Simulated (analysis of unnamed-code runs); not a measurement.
# A hopping polaron: hole on F in LiF

In LiF (Fm3̄m) one electron was removed, and the hole traps itself on an F atom with the lattice distorted round it. The picture follows the energy (PBEsol+U, 128 atoms) while all atoms move in a straight line from the structure with the hole on one atom to that with it on another, 2.8 Å away, keeping the lowest state found at each point.

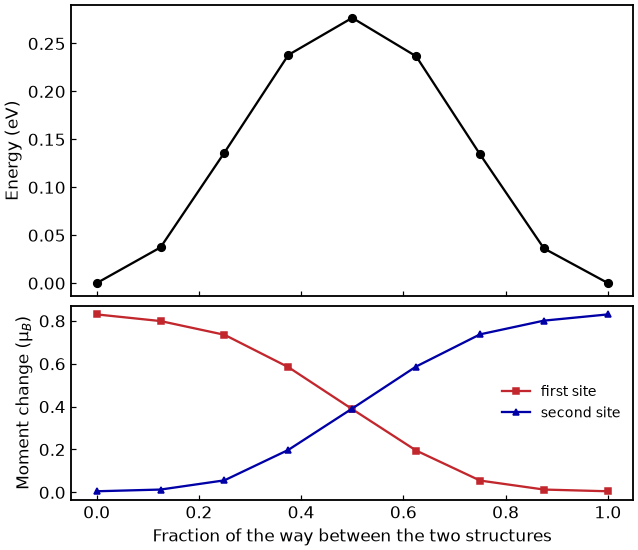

The energy rises to 0.28 eV halfway, and both ends are alike. At the start the hole sits on the first F atom, whose moment differs from that in the host by 0.83 μB; at the end it sits on the second. At the top both atoms share it (0.39 and 0.39 μB). The straight line between the structures isn't the lowest path, and only a few of its points were run, so this is a rough figure for the barrier. Both the trapping and the barrier depend on the U that was chosen. A hole shared by two neighbouring anions wasn't compared.

Unless a measurement is named, the values are calculated.

Measured cost of this study's runs, whether or not they are used above (LiF, 128 atoms, k-mesh 1×1×1, cutoff 420 eV), all on 8 threads of Arm Neoverse V1, shared host:

| run | level | charge | runs | wall time |
| --- | --- | --- | --- | --- |
| relaxation of atoms | PBEsol+U | 0 | 1 | 34 s |
| relaxation of atoms | PBEsol+U, spin-polarised | +1 | 2 | 6.9 to 7.1 min each |
| SCF, from a saved state | PBEsol+U, spin-polarised | +1 | 10 | 47 to 57 s each |
| SCF | PBEsol+U, spin-polarised | +1 | 1 | 51 s |

Each time is that of one step. Some steps read the files of earlier runs, which need not all be listed here.
